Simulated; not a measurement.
## Moving the knobs of a GW run on Cs2AgBiBr6 (Fm-3m)

Aim: change settings of a G0W0 run on Cs2AgBiBr6 (Fm-3m) and see what moves.

Calculated with an electronic-structure code; G0W0 on PBE, plane waves, norm-conserving pseudopotentials.

In doubt: one-shot GW on d or f shells is unsure, so the values of those runs are not to be relied on.

### 1. The structure

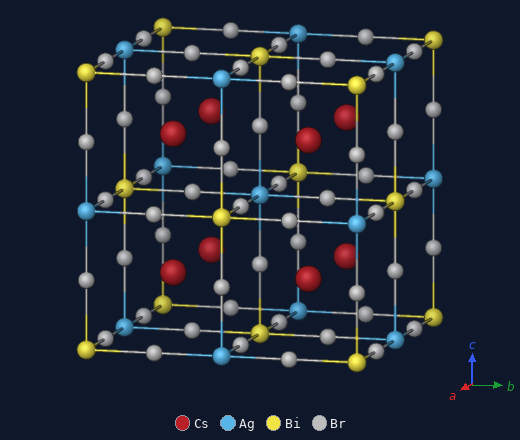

The starting structure, seen slightly off an axis (caesium red, silver blue, bismuth yellow, bromine light grey). This picture shows the conventional cell, with its axes. Some periodic images of atoms are drawn too.

The cell and positions are those that the Materials Project relaxed with its own functionals (PBE, PBE+U or r2SCAN), kept fixed. Spin-orbit coupling is left out unless a step names it.

### 2. The base run: 2×2×2 mesh, 860 empty bands, screening to 100 eV, norm-conserving files

G0W0 replaces the xc potential by the self-energy, built once from these orbitals. Only a window of levels is corrected, while the sums run over the empty bands that the input names. This step takes norm-conserving files.

Contents of input.yaml:

```yaml
crystal:
  lattice:
    - [0.0, 5.744148, 5.744148]
    - [5.744148, 0.0, 5.744148]
    - [5.744148, 5.744148, 0.0]
  atoms:
    - { symbol: Cs, position: [0.75, 0.75, 0.75] }
    - { symbol: Cs, position: [0.25, 0.25, 0.25] }
    - { symbol: Ag, position: [0.5, 0.5, 0.5] }
    - { symbol: Bi, position: [0.0, 0.0, 0.0] }
    - { symbol: Br, position: [0.749194, 0.250806, 0.250806] }
    - { symbol: Br, position: [0.250806, 0.250806, 0.749194] }
    - { symbol: Br, position: [0.250806, 0.749194, 0.749194] }
    - { symbol: Br, position: [0.250806, 0.749194, 0.250806] }
    - { symbol: Br, position: [0.749194, 0.250806, 0.749194] }
    - { symbol: Br, position: [0.749194, 0.749194, 0.250806] }
kpoints:
  mp_grid: { grid: [2, 2, 2] }
hamiltonian:
  xc: pbe
  pseudopotentials: { kind: nc }
scf:
  occupations: { method: fixed }
gw:
  n_empty_bands: 860
  ecut_chi: 100
  qp_bands: [v3, c3]
  qp_kpoints: band_edges
  screening: { model: contour_deformation }
```

On the command line:

```
dft run input.yaml --threads 4 --pin off --max-ram 138240MiB --backend cuda --events-out ev --progress --plain --runs-dir out --devices 1 --max-vram 26GiB
```

Numbers of over 12 decimals in the logs are rounded to 6 here.

Output:

```text
GPUs: using 1 of 1 available (devices: 1).
Engine: dft, x86_64-unknown-linux-gnu
Pseudopotentials: kind: nc
Pseudopotential: Cs, nc, valence charge 9, recommended cutoff 680.284656 eV (normal), Cs.nc.paw
Pseudopotential: Ag, nc, valence charge 19, recommended cutoff 960 eV (normal), Ag.nc.paw
Pseudopotential: Bi, nc, valence charge 15, recommended cutoff 897.975746 eV (normal), Bi.nc.paw (PseudoDojo's, or run here from an input of PseudoDojo's: the run reads no file of this project's for it)
Pseudopotential: Br, nc, valence charge 7, recommended cutoff 625.861884 eV (normal), Br.nc.paw
Functional definition: PBE
  parameter kappa = 0.804
  parameter beta = 0.066725
  exchange = pbe_x(kappa = kappa, mu = beta*pi^2/3)
  correlation = pbe_c(beta = beta)
device memory: the entry about to start is reckoned to put 6.0 GiB on a device that reports 49.5 GiB free (of which the cap on the GPU budget leaves the run 26.0 GiB)
GPU FFT provider: cuFFT
GPU libraries: cuBLAS 13.8.2, cuFFT 12.4.0, cuSOLVER 12.3.4
Crystal: 10 atoms, lattice volume = 379.059 Å³
Basis set: ecut = 960 eV, 25605 PW (Γ)
Bands: 57, of which v1, the nominal top of the filled ones, is band 47 counted from 1 (46 counted from 0)
Symmetry: 48 space group operations
Space group: Fm-3m (ITA 225), of the structure as read, at distance tolerance 7.2e-5 Å
k-points: 3 of 8
Non-local potential: Cs, projectors of the file, l = 0: 2, l = 1: 2, l = 2: 2, l = 3: 2
Non-local potential: Ag, projectors of the file, l = 0: 2, l = 1: 2, l = 2: 2, l = 3: 1
Non-local potential: Bi, projectors of the file, l = 0: 3, l = 1: 2, l = 2: 2, l = 3: 1
Non-local potential: Br, projectors of the file, l = 0: 2, l = 1: 2, l = 2: 2
Initial density: superposition of atomic densities (chi_scale 0.1, normalization cell, long waves kept (reshape's long-wave potential 0.00 eV rms))
Initial wavefunctions: pseudopotential atomic-orbital guess
GPU buffer pool allocated for 729000 grid points (all kernels)
GPU transforms: local potential and band sums: pruned to the plane-wave sphere, on 81×90×90
Functional: x = pbe(κ = 0.804, μ = 0.219515), c = pbe(β = 0.066725)
SCF iter   1: F=—  HF=-10923.723918 eV  |F-HF|=—  |Δ(HF+E_count)|=         —  Δρ=2.80e-2  dr2=6.13e0  ethr=3.10e-3  ⟨swp⟩=5.7  Hψ=604  notcnv=0  defer=19
preconditioner: auto → Resta (q_TF=auto, 2.163 Å⁻¹)  ε∞=3.7  [insulator: Δε(μ)=1.554 eV  Ē_g=9.862 eV  n_scr=58 (ndim 8)  ℏωp=16.2 eV  f_vac=0.013  ε∞_Penn≈3.7]
SCF iter   2: F=—  HF=-10921.860347 eV  |F-HF|=—  |Δ(HF+E_count)|=    1.86e0  Δρ=1.10e-2  dr2=1.43e0  ethr=3.10e-3  ⟨swp⟩=3.0  Hψ=354  notcnv=0  defer=21
SCF iter   3: F=—  HF=-10921.258163 eV  |F-HF|=—  |Δ(HF+E_count)|=   6.02e-1  Δρ=5.34e-3  dr2=2.58e-1  ethr=1.52e-3  ⟨swp⟩=2.0  Hψ=302  notcnv=0  defer=22
[...]
NSCF: frozen V_eff on 3 k-points
G₀W₀ screening: q 1/3
[... further progress lines ...]
device memory: the entry about to start is reckoned to put 1.8 GiB on a device that reports 49.4 GiB free (of which the cap on the GPU budget leaves the run 26.0 GiB)
NSCF: frozen V_eff on 1 k-points
device memory: the entry about to start is reckoned to put 1.8 GiB on a device that reports 49.4 GiB free (of which the cap on the GPU budget leaves the run 26.0 GiB)
NSCF: frozen V_eff on 1 k-points
SCF converged after 9 iterations
Free energy (F): -10921.153948 eV
Harris-Foulkes:  -10921.153948 eV  (|F-HF|=1.03e-8)
Internal energy: -10921.153948 eV  (E = F + TS)
E sigma→0 (E₀):  -10921.153948 eV
Fermi energy:    3.604778 eV
--- Per-component energies (eV) ---
  E_band       = -850.024250
  E_kinetic    = 3475.209900
  E_local      = -9363.459201  (includes V_loc(G=0)·N_el)
  E_nonlocal   = 237.269293
  E_hartree    = 3265.785491
  E_xc         = -3075.246631
  E_vxc        = -1730.612386  (∫ρ·V_xc dr)
  E_ewald      = -5460.712800
  E_smearing   = -0.000000  (= −TS)
  E_closure    = 0.000000  (closes the sum)
  Σ components = -10921.153948   (vs F -10921.153948, Δ=0.00e0)
--- Band table (eV) ---
  k-point 0: bands = [... 43 lower, 2.6378, 2.6378, 3.0476, 3.0476, 5.9369, 5.9369, 5.9369, 7.3086, ... 6 higher]
  k-point 1: bands = [... 43 lower, 2.3642, 2.3669, 2.5621, 2.5621, 4.9168, 7.1349, 7.1349, 8.6523, ... 6 higher]
  k-point 2: bands = [... 43 lower, 2.3025, 2.6239, 3.0428, 3.6048, 6.3621, 6.3621, 6.6761, 7.8490, ... 6 higher]
--- G₀W₀: contour deformation, 7 samples at zero and on the imaginary axis and 1 off it, 8 q-points, 860 empty bands' worth ---
  eigenvalues of the whole cell's RPA ε∞ on this k-mesh (on a slab, of 1 + 4πα/V) = 5.5310, 5.5310, 5.5310; static W/v taken at q = 0 is 0.180798
  bands read: the sum over 907 bands ends inside a degenerate multiplet in 2 slots, whose members it reads at an even weight; the widest, k=0: bands 907 to 909 (counted from 1) at 1/3 each
  gw.qp_kpoints: band_edges: 3 of 3 stored k-points solved, in 1 pass; an edge of the gap read off the rows below is read off those points alone
    ik  band        ε_KS         Σx   Σc(E_QP)       V_xc       Z   E_QP_lin       E_QP  E_QP is
     0    45      2.6378   -19.7080     2.8241   -15.9003  0.7351     1.6233     1.6542  root
     0    46      3.0476   -26.1574     3.2547   -22.2007  0.7330     2.3320     2.3457  root
     0    47      3.0476   -26.1574     3.2547   -22.2007  0.7330     2.3320     2.3457  root
     0    48      5.9369    -9.4585    -3.3851   -13.2524  0.7698     6.3494     6.3458  root
     0    49      5.9369    -9.4585    -3.3851   -13.2524  0.7698     6.3494     6.3458  root
     0    50      5.9369    -9.4585    -3.3851   -13.2524  0.7698     6.3494     6.3458  root
     1    45      2.3669   -19.3639     2.8939   -15.4593  0.7313     1.3210     1.3562  root
     1    46      2.5621   -22.3874     3.1275   -18.3880  0.7284     1.6666     1.6903  root
[...]
2    47      3.6048   -24.1918     2.4581   -21.1355  0.7467     2.9982     3.0066  root
     2    48      6.3621   -10.3169    -3.4656   -14.2390  0.7598     6.8239     6.8185  root
     2    49      6.3621   -10.3169    -3.4656   -14.2390  0.7598     6.8239     6.8185  root
     2    50      6.6761   -10.8107    -3.5560   -14.8590  0.7513     7.1759     7.1683  root
```

Elapsed: 22 s, on 1 × NVIDIA H100 80GB HBM3 (shared by 3 runs) with 4 threads of AMD EPYC 7R13 (Zen 3), shared host; peak memory 3.3 GiB; 30 s of CPU time.

In the SCF lines HF is the Harris–Foulkes energy and dr2 the Hartree energy of the density residual, in eV; the loop may stop once dr2 is under the threshold and the program's other checks hold. Hψ counts applications of the Hamiltonian.

This step gave:

| Property | Result |
| --- | --- |
| bands summed | 907 |
| RPA ε∞ on this mesh (eigenvalues) | 5.531, 5.531, 5.531 |
| plane waves in the screening matrix | 869 |
| q-points in the mesh | 8 |
| G0W0 gap on the mesh | 2.292 eV |
| k of the valence top | 0, -0.5, -0.5 |
| k of the conduction bottom | 0, 0, -0.5 |
| starting gap on the mesh | 1.312 eV |
| Z at the valence top | 0.7467 |
| Z at the conduction bottom | 0.7755 |
| least direct G0W0 gap on the computed points | 3.608 eV |

The gap on the mesh goes from 1.31 eV to 2.29 eV, a correction of +0.98 eV. Between the two edge states, bare exchange in place of the xc potential would open the gap by 6.85 eV, and correlation takes back 5.87 eV.

### 3. Variant: static remainder

input.yaml: that of step 2 with these lines changed.

```diff
@@ -24,3 +24,3 @@
 gw:
-  n_empty_bands: 860
+  n_empty_bands: 400
   ecut_chi: 100
@@ -29 +29,2 @@
   screening: { model: contour_deformation }
+  static_remainder: true
```

Output:

```text
Warning: gw takes pair_densities: pseudo, which can misplace gaps by tens of per cent, since gw.static_remainder lacks the terms of the atoms
GPUs: using 1 of 1 available (devices: 1).
[...]
GPU FFT provider: cuFFT
GPU libraries: cuBLAS 13.8.2, cuFFT 12.4.0, cuSOLVER 12.3.4
Crystal: 10 atoms, lattice volume = 379.059 Å³
Basis set: ecut = 960 eV, 25605 PW (Γ)
Bands: 57, of which v1, the nominal top of the filled ones, is band 47 counted from 1 (46 counted from 0)
[... 1 set-up line as in the run before ...]
[...]
k-points: 3 of 8
[...]
GPU buffer pool allocated for 729000 grid points (all kernels)
[...]
SCF iter   1: F=—  HF=-10923.723918 eV  |F-HF|=—  |Δ(HF+E_count)|=         —  Δρ=2.80e-2  dr2=6.13e0  ethr=3.10e-3  ⟨swp⟩=5.7  Hψ=604  notcnv=0  defer=19
[...]
SCF iter   9: F=-10921.153948 eV  HF=-10921.153948 eV  |F-HF|=1.03e-8  |Δ(HF+E_count)|=   3.57e-7  Δρ=1.28e-6  dr2=6.16e-9  ethr=1.06e-10  ⟨swp⟩=18.3  Hψ=987  notcnv=0
SCF 1 converged in 9 iterations: F = -10921.153948 eV  dr2 = 6.16e-9
[...]
NSCF: frozen V_eff on 3 k-points
[...]
G₀W₀ screening: q 1/3
[... further progress lines ...]
[...]
SCF converged after 9 iterations
Free energy (F): -10921.153948 eV
[...]
Internal energy: -10921.153948 eV  (E = F + TS)
E sigma→0 (E₀):  -10921.153948 eV
Fermi energy:    3.604778 eV
[...]
--- Band table (eV) ---
  k-point 0: bands = [... 43 lower, 2.6378, 2.6378, 3.0476, 3.0476, 5.9369, 5.9369, 5.9369, 7.3086, ... 6 higher]
  k-point 1: bands = [... 43 lower, 2.3642, 2.3669, 2.5621, 2.5621, 4.9168, 7.1349, 7.1349, 8.6523, ... 6 higher]
  k-point 2: bands = [... 43 lower, 2.3025, 2.6239, 3.0428, 3.6048, 6.3621, 6.3621, 6.6761, 7.8490, ... 6 higher]
[...]
static-remainder magnitude (band-truncation diagnostic): 0.7857 eV
[...]
0    45      2.6378   -16.7713     2.7626   -12.9100  0.7355     1.4995     1.5391  root
     0    46      3.0476   -22.1403     3.0523   -18.1947  0.7338     2.1309     2.1543  root
     0    47      3.0476   -22.1403     3.0523   -18.1947  0.7338     2.1309     2.1543  root
     0    48      5.9369    -7.7672    -3.0622   -10.8943  0.7694     6.0020     6.0019  root
     0    49      5.9369    -7.7672    -3.0622   -10.8943  0.7694     6.0020     6.0019  root
     0    50      5.9369    -7.7672    -3.0622   -10.8943  0.7694     6.0020     6.0019  root
     1    45      2.3669   -16.5762     2.8395   -12.6223  0.7318     1.2084     1.2525  root
     1    46      2.5621   -19.1861     3.0526   -15.0968  0.7288     1.4914     1.5254  root
[...]
2    47      3.6048   -20.3151     2.2933   -17.1277  0.7471     2.6906     2.7107  root
     2    48      6.3621    -8.3846    -3.1048   -11.5587  0.7592     6.4315     6.4314  root
     2    49      6.3621    -8.3846    -3.1048   -11.5587  0.7592     6.4315     6.4314  root
     2    50      6.6761    -8.7191    -3.1662   -11.9611  0.7506     6.7520     6.7518  root
```

Wall time 13 s (1 × NVIDIA H100 80GB HBM3 (shared by 3 runs) with 4 threads); peak memory 2.2 GiB; 15 s of CPU time.

Against the base:

```csv
setting,base,variant
empty bands,860,400
static remainder,-,true
```

```csv
quantity,variant,base
starting gap on the mesh,1.312,1.312
G0W0 gap on the mesh,2.268,2.292
least direct G0W0 gap on the computed points,3.453,3.608
Z at the valence top,0.747,0.747
Z at the conduction bottom,0.775,0.776
```

### 4. Outcome

| Property | Result |
| --- | --- |
| base | 2.29 eV, 22 s |
| static remainder | 2.27 eV, 13 s |

**Reading.** Static remainder: the gap moves by −0.02 eV; such settings are too crude to quote. The variant differs from the base in empty bands and static remainder together, so the change can't be laid to one of them. This option needs pseudo pair densities, which the log warns can misplace gaps. All runs here use a coarse mesh and modest cutoffs; they test settings and are not final values. The 2×2×2 mesh is coarse for this cell (its supercell is 16 Å along the shortest edge). The RPA ε∞ on it, from the PBE start, is 5.53; such meshes misread the long-range screening, most where the gap is narrow. Where an edge is built on 6p states of lead, bismuth or thallium, scalar-relativistic gaps usually stand too wide, by a few tenths to over one eV. A d shell, filled or nearly so, lies near the gap. One-shot GW converges very slowly in bands there, not always from below, and on a semilocal start the gap tends to come out low; starts rich in exact exchange can overshoot instead. The many-body steps are scalar-relativistic: spin-orbit coupling is not in them.

[Paths, hosts, dates, memory and timing lines, banners, echoed tables and standing remarks are left out of the program output.]

[Logs are printed without paths, hosts, clocks, repeated set-up lines and the standing remarks that a program may print on its own settings, such as how far it seeks lower states.]

[Runs of the session that timed out or met a known fault of the program may be left out.]

[Cells called generated may have been cut or substituted from an entry of the Crystallography Open Database or the Materials Project.]

[Hosts, paths, dates, database ids (printed as entryN), source tags and the programs' standing remarks are cut or masked in the printed files.]
